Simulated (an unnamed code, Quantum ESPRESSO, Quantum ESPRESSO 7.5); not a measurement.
## The work function of Pt(111), 5 layers, level by level

Aim: the work function of each face of Pt(111), 5 layers, and how it moves with functional, pseudopotentials and boundary condition.

Main program and level: Quantum ESPRESSO 7.5; plane-wave DFT, PBE, GBRV ultrasoft pseudopotentials (geometry and cross-check by the unnamed code with PAW datasets; geometry under PBE).

Experimental background.

For Pt (clean (111) face), “Anisotropic work function of elemental crystals” (2019, arxiv:1902.07811) quotes earlier work: work function (clean (111) face) 5.91 eV.

## 1. The starting structure

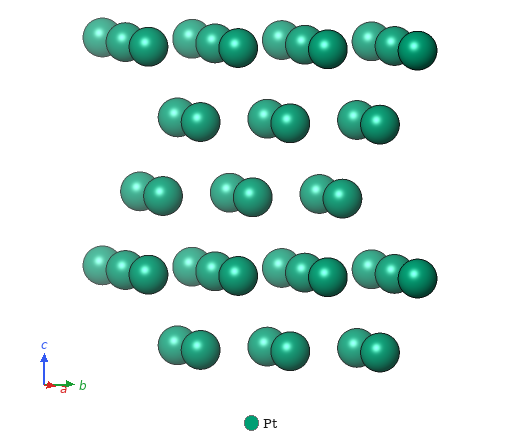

The cell as given, from the side, with the c axis up (platinum teal). 2×3×1 cells are drawn. Some periodic images of atoms are drawn too.

The cell holds 5 atoms: 5 Pt. Its edges and angles: a = 2.772 Å, b = 2.772 Å, c = 25.053 Å, α = 90.0°, β = 90.0°, γ = 60.0°. It derives from Pt. Vacuum lies along c.

## 2. Geometry from the unnamed code

A relaxation in the unnamed code fixes the structure of this slab for the runs on it.

input.yaml reads:

```yaml
crystal:
  lattice:
    - [2.7718585823, 0.0, 0.0]
    - [1.3859292911, 2.4004999479, 0.0]
    - [0.0, 0.0, 25.0528522209]
  atoms:
    - { symbol: Pt, position: [0.6666666667, 0.6666666667, 0.3193249188] }
    - { symbol: Pt, position: [0.0, 0.0, 0.4096624594] }
    - { symbol: Pt, position: [0.3333333333, 0.3333333333, 0.5] }
    - { symbol: Pt, position: [0.6666666667, 0.6666666667, 0.5903375406] }
    - { symbol: Pt, position: [0.0, 0.0, 0.6806750812] }
kpoints:
  mp_grid: { grid: [12, 12, 1] }
hamiltonian:
  xc: pbe
scf:
  occupations: { method: fermi_dirac, width: 0.1 }
  convergence: { dr2_threshold: 1.0e-08 }
efield:
  axis: 3
  dipole_correction: true
  ramp_position: 0.97
  ramp_width: 0.04
relax:
  f_tol: 0.01
  constraints: [{ sites: [2] }]
output:
  write_potential: true
  write_density: true
  volumetric_format: npy
```

Launch:

```
> dft run input.yaml --threads 4 --pin off --max-ram 8192MiB --backend cpu --events-out ev --progress --plain --runs-dir out
```

Numbers of over 12 decimals in the logs are rounded to 6 here.

The program printed:

```text
Engine: dft, x86_64-unknown-linux-gnu
Pseudopotentials: kind: paw
Pseudopotential: Pt, paw, valence charge 18, recommended cutoff 420 eV (normal), Pt.paw
Functional definition: PBE
  parameter kappa = 0.804
  parameter beta = 0.066725
  exchange = pbe_x(kappa = kappa, mu = beta*pi^2/3)
  correlation = pbe_c(beta = beta)
Crystal: 5 atoms, lattice volume = 166.698 Å³
Basis set: ecut = 420 eV, 3287 PW (Γ), exchange–correlation on 40×40×360 points (8 copies of the dense FFT grid, shifted against one another)
Bands: 54, of which v1, the nominal top of the filled ones, is band 45 counted from 1 (44 counted from 0)
Symmetry: 6 space group operations
k-points: 19 of 144 (time reversal used)
Non-local potential: Pt, projectors of the file, l = 0: 3, l = 1: 2, l = 2: 2, l = 3: 1
PAW form: soft (Blöchl's): semilocal exchange-correlation on the pseudo side does not see the compensation charge
PAW one-centre angular grid: Pt, 590 points (default); XC on 64 Gauss nodes
Initial density: superposition of atomic densities (neutral atoms: chi_scale 0, normalization atom), corrected by the library's trained network
Initial wavefunctions: pseudopotential atomic-orbital guess
Functional: x = pbe(κ = 0.804, μ = 0.219515), c = pbe(β = 0.066725)
SCF iter   1: F=—  HF=-62614.011808 eV  |F-HF|=—  |Δ(HF+E_count)|=         —  Δρ=9.53e-3  dr2=1.57e0  ethr=1.77e-3  p=0.000 e·Å  D=2.73e-4 V/Å  ΔV_dip=-0.01 eV  dr2_dipole=2.53e-4  V_vac-E_F(+/−)=5.18/5.18 eV  ⟨swp⟩=8.4  Hψ=4539  notcnv=0  defer=6
efield: sawtooth ramp at fractional position 0.9700 (set: `efield.ramp_position`, or a place that a band, a saddle search or an elastic batch's reference lends), width 0.0400; the density the first Hamiltonian is built on has a dipole p = 0.000 e·Å; the dipole correction subtracts the counter field D = 2.73e-4 V/Å, which shifts the + side's vacuum level by -0.01 eV against the − side's; the planar-averaged density in the ramp window peaks in size at 1.1e-5 e/Å³
preconditioner: auto → LDOS  [metal: Δε(μ)=0.015 eV  Ē_g=7.553 eV  σ=0.100 eV  W_gap=0.04  n_scr=18 (ndim 8)  ℏωp=20.3 eV  f_vac=0.502  D(μ)=9.03/eV (n_scr^D=102)  β→1.0]
SCF iter   2: F=—  HF=-62613.991182 eV  |F-HF|=—  |Δ(HF+E_count)|=   2.06e-2  Δρ=4.66e-3  dr2=1.87e-1  ethr=1.74e-3  p=0.000 e·Å  D=2.87e-4 V/Å  ΔV_dip=-0.01 eV  dr2_dipole=1.50e-4  V_vac-E_F(+/−)=5.63/5.64 eV  ⟨swp⟩=1.7  Hψ=1235  notcnv=0  defer=8
SCF iter   3: F=—  HF=-62613.989144 eV  |F-HF|=—  |Δ(HF+E_count)|=   2.04e-3  Δρ=2.50e-3  dr2=7.87e-2  ethr=2.08e-4  p=-0.000 e·Å  D=-2.81e-4 V/Å  ΔV_dip=0.01 eV  dr2_dipole=3.81e-5  V_vac-E_F(+/−)=5.60/5.59 eV  ⟨swp⟩=2.4  Hψ=1453  notcnv=0  defer=14
SCF iter   4: F=—  HF=-62613.984235 eV  |F-HF|=—  |Δ(HF+E_count)|=   4.91e-3  Δρ=5.61e-4  dr2=2.28e-3  ethr=8.74e-5  p=0.000 e·Å  D=4.03e-5 V/Å  ΔV_dip=-0.00 eV  dr2_dipole=3.14e-5  V_vac-E_F(+/−)=5.70/5.70 eV  ⟨swp⟩=2.1  Hψ=1406  notcnv=0  defer=14
SCF iter   5: F=—  HF=-62613.984032 eV  |F-HF|=—  |Δ(HF+E_count)|=   2.03e-4  Δρ=1.97e-4  dr2=6.45e-5  ethr=2.53e-6  p=-0.000 e·Å  D=-5.03e-5 V/Å  ΔV_dip=0.00 eV  dr2_dipole=1.94e-5  V_vac-E_F(+/−)=5.68/5.68 eV  ⟨swp⟩=2.6  Hψ=1583  notcnv=0  defer=14
SCF iter   6: F=—  HF=-62613.984073 eV  |F-HF|=—  |Δ(HF+E_count)|=   4.13e-5  Δρ=4.56e-5  dr2=1.72e-5  ethr=7.17e-8  p=-0.000 e·Å  D=-1.33e-5 V/Å  ΔV_dip=0.00 eV  dr2_dipole=4.83e-6  V_vac-E_F(+/−)=5.67/5.67 eV  ⟨swp⟩=2.4  Hψ=1631  notcnv=0  defer=14
SCF iter   7: F=—  HF=-62613.984074 eV  |F-HF|=—  |Δ(HF+E_count)|=   7.00e-7  Δρ=2.20e-5  dr2=3.12e-6  ethr=1.91e-8  p=-0.000 e·Å  D=-1.09e-5 V/Å  ΔV_dip=0.00 eV  dr2_dipole=9.07e-7  V_vac-E_F(+/−)=5.67/5.67 eV  ⟨swp⟩=1.3  Hψ=1097  notcnv=0  defer=14
SCF iter   8: F=—  HF=-62613.984067 eV  |F-HF|=—  |Δ(HF+E_count)|=   7.10e-6  Δρ=1.00e-5  dr2=5.71e-7  ethr=3.46e-9  p=0.000 e·Å  D=8.36e-7 V/Å  ΔV_dip=-0.00 eV  dr2_dipole=4.35e-8  V_vac-E_F(+/−)=5.67/5.67 eV  ⟨swp⟩=1.6  Hψ=1174  notcnv=0  defer=13
SCF iter   9: F=—  HF=-62613.984067 eV  |F-HF|=—  |Δ(HF+E_count)|=   6.43e-8  Δρ=5.60e-6  dr2=1.59e-7  ethr=6.34e-10  p=-0.000 e·Å  D=-3.89e-7 V/Å  ΔV_dip=0.00 eV  dr2_dipole=3.70e-12  V_vac-E_F(+/−)=5.67/5.67 eV  ⟨swp⟩=1.5  Hψ=1187  notcnv=0  defer=13
SCF iter  10: F=—  HF=-62613.984067 eV  |F-HF|=—  |Δ(HF+E_count)|=   4.47e-8  Δρ=2.70e-6  dr2=3.58e-8  ethr=1.77e-10  p=0.000 e·Å  D=1.13e-6 V/Å  ΔV_dip=-0.00 eV  dr2_dipole=1.10e-9  V_vac-E_F(+/−)=5.67/5.67 eV  ⟨swp⟩=1.3  Hψ=1052  notcnv=0  defer=13
SCF iter  11: F=-62613.984067 eV  HF=-62613.984067 eV  |F-HF|=1.75e-10  |Δ(HF+E_count)|=   1.41e-8  Δρ=5.91e-7  dr2=2.03e-9  ethr=1.11e-11  p=0.000 e·Å  D=5.18e-7 V/Å  ΔV_dip=-0.00 eV  dr2_dipole=2.89e-10  V_vac-E_F(+/−)=5.67/5.67 eV  ⟨swp⟩=10.0  Hψ=7036  notcnv=0
SCF 1 converged in 11 iterations: F = -62613.984067 eV  dr2 = 2.03e-9
  greatest PAW one-centre occupation: 1.000 electrons in one spin orbital (limit 2), on the Pt atom at site 2 (counted from 0), in its partial waves of l = 0
relax step   1: F+E_penalty+E_count = -62613.98406694 eV  Δ(F+E_penalty+E_count) = +0.000e0 eV  max|allowed force component| = 5.461e-1 eV/Å  Δτ_max = 0.0000 Å  (11 SCF iters, accepted)
Initial density: handed on by an earlier stage of this run
Initial wavefunctions: those handed on with the density
iter 1 solved again at ethr=3.21e-4 eV; its pass at ethr=3.10e-3 eV (dr2=2.89e-1 eV) is discarded
SCF iter   1: F=—  HF=-62614.077313 eV  |F-HF|=—  |Δ(HF+E_count)|=         —  Δρ=1.58e-2  dr2=2.80e-1  ethr=3.21e-4  p=-0.000 e·Å  D=-1.18e-6 V/Å  ΔV_dip=0.00 eV  dr2_dipole=7.97e-9  V_vac-E_F(+/−)=5.75/5.75 eV  ⟨swp⟩=1.8  Hψ=4275  notcnv=0  defer=12
efield: sawtooth ramp at fractional position 0.9700 (set: `efield.ramp_position`, or a place that a band, a saddle search or an elastic batch's reference lends), width 0.0400; the density the first Hamiltonian is built on has a dipole p = -0.000 e·Å; the dipole correction subtracts the counter field D = -1.18e-6 V/Å, which shifts the + side's vacuum level by +0.00 eV against the − side's; the planar-averaged density in the ramp window peaks in size at 9.7e-7 e/Å³
preconditioner: auto → LDOS  [metal: Δε(μ)=0.003 eV  Ē_g=7.406 eV  σ=0.100 eV  W_gap=0.01  n_scr=18 (ndim 8)  ℏωp=20.3 eV  f_vac=0.488  D(μ)=9.06/eV (n_scr^D=102)  β→1.0]
SCF iter   2: F=—  HF=-62614.071976 eV  |F-HF|=—  |Δ(HF+E_count)|=   5.34e-3  Δρ=7.79e-3  dr2=3.27e-1  ethr=3.12e-4  p=0.001 e·Å  D=1.20e-3 V/Å  ΔV_dip=-0.03 eV  dr2_dipole=1.46e-2  V_vac-E_F(+/−)=5.61/5.64 eV  ⟨swp⟩=2.7  Hψ=1830  notcnv=0  defer=13
[...]
SCF iter   6: F=—  HF=-62614.040705 eV  |F-HF|=—  |Δ(HF+E_count)|=   2.76e-5  Δρ=1.23e-4  dr2=6.44e-5  ethr=8.45e-7  p=0.000 e·Å  D=9.95e-6 V/Å  ΔV_dip=-0.00 eV  dr2_dipole=2.35e-6  V_vac-E_F(+/−)=5.72/5.72 eV  ⟨swp⟩=1.2  Hψ=1082  notcnv=0  defer=21
SCF iter   7: F=—  HF=-62614.040727 eV  |F-HF|=—  |Δ(HF+E_count)|=   2.20e-5  Δρ=3.96e-5  dr2=1.13e-5  ethr=7.16e-8  p=0.000 e·Å  D=8.49e-6 V/Å  ΔV_dip=-0.00 eV  dr2_dipole=1.94e-6  V_vac-E_F(+/−)=5.72/5.72 eV  ⟨swp⟩=2.1  Hψ=1478  notcnv=0  defer=21
SCF iter   8: F=—  HF=-62614.040714 eV  |F-HF|=—  |Δ(HF+E_count)|=   1.25e-5  Δρ=1.55e-5  dr2=1.33e-6  ethr=1.25e-8  p=0.000 e·Å  D=3.56e-6 V/Å  ΔV_dip=-0.00 eV  dr2_dipole=1.28e-7  V_vac-E_F(+/−)=5.72/5.72 eV  ⟨swp⟩=1.2  Hψ=1046  notcnv=0  defer=21
SCF iter   9: F=—  HF=-62614.040717 eV  |F-HF|=—  |Δ(HF+E_count)|=   2.82e-6  Δρ=6.41e-6  dr2=1.57e-7  ethr=1.48e-9  p=-0.000 e·Å  D=-2.00e-6 V/Å  ΔV_dip=0.00 eV  dr2_dipole=7.21e-10  V_vac-E_F(+/−)=5.72/5.72 eV  ⟨swp⟩=2.1  Hψ=1310  notcnv=0  defer=21
SCF iter  10: F=—  HF=-62614.040717 eV  |F-HF|=—  |Δ(HF+E_count)|=   4.63e-8  Δρ=2.21e-6  dr2=3.36e-8  ethr=1.75e-10  p=0.000 e·Å  D=7.91e-7 V/Å  ΔV_dip=-0.00 eV  dr2_dipole=2.38e-9  V_vac-E_F(+/−)=5.72/5.72 eV  ⟨swp⟩=2.2  Hψ=1510  notcnv=0  defer=21
SCF iter  11: F=-62614.040717 eV  HF=-62614.040717 eV  |F-HF|=4.45e-9  |Δ(HF+E_count)|=   2.44e-9  Δρ=1.08e-6  dr2=8.25e-9  ethr=1.11e-11  p=-0.000 e·Å  D=-1.41e-6 V/Å  ΔV_dip=0.00 eV  dr2_dipole=7.91e-10  V_vac-E_F(+/−)=5.72/5.72 eV  ⟨swp⟩=10.1  Hψ=7277  notcnv=0
SCF 3 converged in 11 iterations: F = -62614.040717 eV  dr2 = 8.25e-9
relax step   3: F+E_penalty+E_count = -62614.04071718 eV  Δ(F+E_penalty+E_count) = -1.744e-2 eV  max|allowed force component| = 5.627e-2 eV/Å  Δτ_max = 0.0738 Å  (11 SCF iters, accepted)
SCF iter   1: F=—  HF=-62614.041567 eV  |F-HF|=—  |Δ(HF+E_count)|=         —  Δρ=1.05e-3  dr2=2.09e-3  ethr=4.00e-5  p=-0.000 e·Å  D=-1.49e-6 V/Å  ΔV_dip=0.00 eV  dr2_dipole=4.17e-10  V_vac-E_F(+/−)=5.73/5.73 eV  ⟨swp⟩=2.3  Hψ=1940  notcnv=0  defer=21
efield: sawtooth ramp at fractional position 0.9700 (set: `efield.ramp_position`, or a place that a band, a saddle search or an elastic batch's reference lends), width 0.0400; the density the first Hamiltonian is built on has a dipole p = -0.000 e·Å; the dipole correction subtracts the counter field D = -1.49e-6 V/Å, which shifts the + side's vacuum level by +0.00 eV against the − side's; the planar-averaged density in the ramp window peaks in size at 3.3e-6 e/Å³
preconditioner: auto → LDOS  [metal: Δε(μ)=0.022 eV  Ē_g=7.445 eV  σ=0.100 eV  W_gap=0.06  n_scr=18 (ndim 8)  ℏωp=20.3 eV  f_vac=0.492  D(μ)=9.37/eV (n_scr^D=114)  β→1.0]
SCF iter   2: F=—  HF=-62614.041473 eV  |F-HF|=—  |Δ(HF+E_count)|=   9.46e-5  Δρ=5.06e-4  dr2=1.92e-3  ethr=2.32e-6  p=0.000 e·Å  D=7.49e-5 V/Å  ΔV_dip=-0.00 eV  dr2_dipole=6.57e-5  V_vac-E_F(+/−)=5.72/5.72 eV  ⟨swp⟩=2.7  Hψ=1858  notcnv=0  defer=21
SCF iter   3: F=—  HF=-62614.041272 eV  |F-HF|=—  |Δ(HF+E_count)|=   2.01e-4  Δρ=1.98e-4  dr2=3.33e-4  ethr=2.14e-6  p=0.000 e·Å  D=2.72e-5 V/Å  ΔV_dip=-0.00 eV  dr2_dipole=1.66e-5  V_vac-E_F(+/−)=5.73/5.73 eV  ⟨swp⟩=2.0  Hψ=1463  notcnv=0  defer=21
SCF iter   4: F=—  HF=-62614.041271 eV  |F-HF|=—  |Δ(HF+E_count)|=   4.69e-7  Δρ=1.01e-4  dr2=8.94e-5  ethr=3.70e-7  p=0.000 e·Å  D=1.29e-5 V/Å  ΔV_dip=-0.00 eV  dr2_dipole=1.14e-6  V_vac-E_F(+/−)=5.73/5.73 eV  ⟨swp⟩=2.0  Hψ=1478  notcnv=0  defer=21
SCF iter   5: F=—  HF=-62614.041268 eV  |F-HF|=—  |Δ(HF+E_count)|=   3.10e-6  Δρ=4.03e-5  dr2=9.83e-6  ethr=9.94e-8  p=0.000 e·Å  D=1.66e-6 V/Å  ΔV_dip=-0.00 eV  dr2_dipole=8.75e-8  V_vac-E_F(+/−)=5.73/5.73 eV  ⟨swp⟩=2.0  Hψ=1479  notcnv=0  defer=21
SCF iter   6: F=—  HF=-62614.041266 eV  |F-HF|=—  |Δ(HF+E_count)|=   1.78e-6  Δρ=1.82e-5  dr2=9.54e-7  ethr=1.09e-8  p=-0.000 e·Å  D=-2.65e-6 V/Å  ΔV_dip=0.00 eV  dr2_dipole=7.95e-8  V_vac-E_F(+/−)=5.73/5.73 eV  ⟨swp⟩=2.0  Hψ=1499  notcnv=0  defer=21
SCF iter   7: F=—  HF=-62614.041266 eV  |F-HF|=—  |Δ(HF+E_count)|=   1.43e-7  Δρ=6.60e-6  dr2=3.23e-7  ethr=1.06e-9  p=-0.000 e·Å  D=-2.56e-6 V/Å  ΔV_dip=0.00 eV  dr2_dipole=6.01e-8  V_vac-E_F(+/−)=5.73/5.73 eV  ⟨swp⟩=1.2  Hψ=1068  notcnv=0  defer=21
SCF iter   8: F=—  HF=-62614.041266 eV  |F-HF|=—  |Δ(HF+E_count)|=   4.20e-8  Δρ=2.16e-6  dr2=2.14e-8  ethr=3.58e-10  p=-0.000 e·Å  D=-1.02e-6 V/Å  ΔV_dip=0.00 eV  dr2_dipole=2.12e-9  V_vac-E_F(+/−)=5.73/5.73 eV  ⟨swp⟩=1.1  Hψ=1008  notcnv=0  defer=21
SCF iter   9: F=-62614.041266 eV  HF=-62614.041266 eV  |F-HF|=1.46e-10  |Δ(HF+E_count)|=   9.48e-9  Δρ=9.95e-7  dr2=3.36e-9  ethr=1.11e-11  p=-0.000 e·Å  D=-8.88e-7 V/Å  ΔV_dip=0.00 eV  dr2_dipole=6.72e-11  V_vac-E_F(+/−)=5.73/5.73 eV  ⟨swp⟩=9.4  Hψ=6967  notcnv=0
SCF 4 converged in 9 iterations: F = -62614.041266 eV  dr2 = 3.36e-9
relax step   4: F+E_penalty+E_count = -62614.04126639 eV  Δ(F+E_penalty+E_count) = -5.492e-4 eV  max|allowed force component| = 1.606e-3 eV/Å  Δτ_max = 0.0119 Å  (9 SCF iters, accepted)
NSCF: frozen V_eff on 19 k-points
the band table was solved once a step of the walk had ended and its energy, with any forces and stress, was formed, with the checks that follow a solve (5172 applications of the Hamiltonian). They found nothing against the state; the energy, forces and stress were not computed again (output.eigenvalues in the input reference)
SCF converged after 9 iterations
Free energy (F): -62614.041266 eV
Harris-Foulkes:  -62614.041266 eV  (|F-HF|=1.46e-10)
Internal energy: -62613.745499 eV  (E = F + TS)
E sigma→0 (E₀):  -62613.893383 eV
Entropy (-TS):   -0.295768 eV (-59.154 meV/atom)
Fermi energy:    7.384407 eV
Dipole field:    D = -0.000013 V/Å  (p = -0.000012 e·Å, saw-weighted, corrected)
Work function:   Φ+ = 5.7293 eV   Φ− = 5.7290 eV
Levels:          The Fermi level and band energies are counted from a zero that moves with the ramp; work functions are not
--- Per-component energies (eV) ---
  E_band       = -2050.877569
  E_kinetic    = 3183.069709
  E_local      = -142771.429197  (includes V_loc(G=0)·N_el)
  E_nonlocal   = 1000.082402
  E_hartree    = 69744.924117
  E_xc         = -1305.883381
  E_vxc        = -1509.972329  (∫ρ·V_xc dr)
  E_paw        = -47269.961966  (= ΣΔE_a)
  E_vpaw       = -1442.473181  (= ΣTr[D̂ρ^β])
  E_aug_tail   = 0.001030  (compensation charges beyond the density's cutoff)
  E_efield     = 0.000000  (sawtooth field / dipole correction)
  E_vefield    = 0.000292  (∫n·V_field dr)
  E_ewald      = 54805.451787
  E_smearing   = -0.295768  (= −TS)
  E_closure    = 0.000000  (closes the sum)
  Σ components = -62614.041266   (vs F -62614.041266, Δ=0.00e0)
--- Forces (eV/Å), atoms counted from 1 ---
  atom   1  Pt    -0.00000000     0.00000000     0.00160367
  atom   2  Pt     0.00000000     0.00000000     0.00102832
  atom   3  Pt     0.00000000     0.00000000     0.00000441
  atom   4  Pt     0.00000000    -0.00000000    -0.00102950
  atom   5  Pt    -0.00000000    -0.00000000    -0.00160602
  max |Σ_I F_I| component: 8.75e-7 eV/Å
--- Band table (eV; the first three rows and the last of 19) ---
  k-point 0: bands = [... 41 lower, 6.0636, 6.0636, 6.5358, 6.5358, 7.0972, 7.0972, 7.1874, 7.3569, ... 5 higher]
  k-point 1: bands = [... 41 lower, 6.0672, 6.0691, 6.2596, 6.4644, 6.5270, 7.0187, 7.0936, 7.3666, ... 5 higher]
  k-point 2: bands = [... 41 lower, 5.5564, 5.8023, 6.0337, 6.4994, 6.5031, 7.0769, 7.3885, 7.6489, ... 5 higher]
  k-point 18: bands = [... 41 lower, 6.8300, 7.0431, 7.1465, 7.1465, 12.2022, 12.2022, 12.2711, 12.9413, ... 5 higher]
--- Relaxed structure (4 steps of the walk, 4 accepted, 0 SCFs on fresh bases) ---
  F+E_penalty+E_count = -62614.04126639 eV   max|allowed force component| = 1.606e-3 eV/Å
  atoms:
    - { symbol: Pt, position: [0.666667, 0.666667, 0.314092] }
    - { symbol: Pt, position: [0, -6.702036102547912e-19, 0.407659] }
    - { symbol: Pt, position: [0.333333, 0.333333, 0.500000] }
    - { symbol: Pt, position: [0.666667, 0.666667, 0.592341] }
    - { symbol: Pt, position: [0, 1.750216253855135e-18, 0.685908] }
```

The job ended after 13 s (4 threads of Intel Xeon Platinum 8488C (Sapphire Rapids), shared host; peak memory 0.62 GiB; 49 s of CPU time).

Relaxation path:

| step | energy less that of the first step (eV) | largest force component (eV/Å) |
| --- | --- | --- |
| 1 | 0.0000 | 0.5461 |
| 2 | -0.0392 | 0.2982 |
| 3 | -0.0567 | 0.0563 |
| 4 | -0.0572 | 0.0016 |

Forces are held to the 6 operations that the run works with; a distortion that breaks them can't arise in this run.

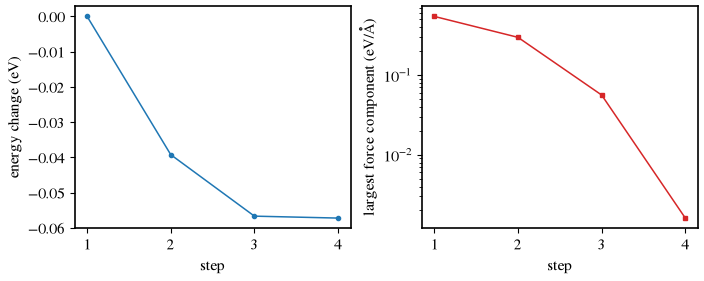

Energy and largest force along the relaxation.

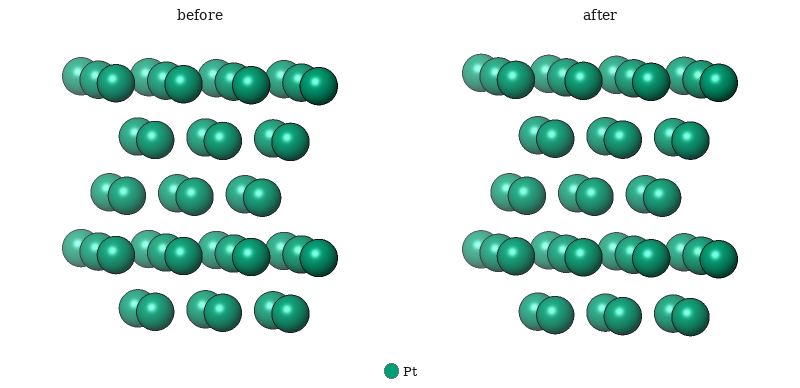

Before and after, at one scale.

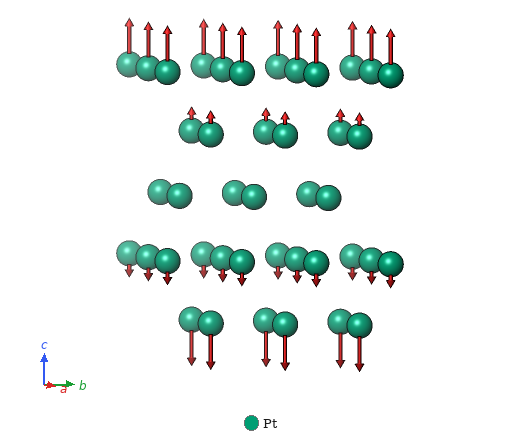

Displacements in the relaxation, exaggerated; the longest in the cell stands for 0.13 Å. 2×3×1 cells are drawn. Some periodic images of atoms are drawn too.

The atoms that moved most (Å):

```
atom     dx     dy      dz  length
 Pt5  0.000  0.000   0.131   0.131
 Pt1  0.000  0.000  -0.131   0.131
 Pt4  0.000  0.000   0.050   0.050
 Pt2  0.000  0.000  -0.050   0.050
```

Final coordinates:

```xyz
5
Lattice="2.7719 0.0000 0.0000 1.3859 2.4005 0.0000 0.0000 0.0000 25.0529" Properties=species:S:1:pos:R:3
Pt    2.7719    1.6003    7.8689
Pt    0.0000    0.0000   10.2130
Pt    1.3859    0.8002   12.5264
Pt    2.7719    1.6003   14.8398
Pt    0.0000    0.0000   17.1839
```

The relaxation lowers the energy by 11 meV an atom. Held were the atoms numbered 3; the forces quoted are those on the free ones.

This step gave:

| Item | Value |
| --- | --- |
| free energy | -62614.0413 eV |
| energy at zero smearing | -62613.8934 eV |
| smearing term TS | 0.2958 eV |
| Fermi energy | 7.384 eV |
| symmetry operations | 6 |
| work function of the upper face | 5.729 eV |
| work function of the lower face | 5.729 eV |
| dipole along the normal | -1.19e-5 e·Å |

[end of part 1 of 6]

[Logs are printed without paths, hosts, clocks, repeated set-up lines and the standing remarks that a program may print on its own settings, such as how far it seeks lower states.]

[Hosts, paths, dates, database ids (printed as entryN), source tags and the programs' standing remarks are cut or masked in the printed files.]

[Maps of the electrostatic potential energy from the unnamed code leave out the sawtooth potential of an applied field or a dipole correction, so their vacuum need not be flat; planar profiles and work functions include it.]
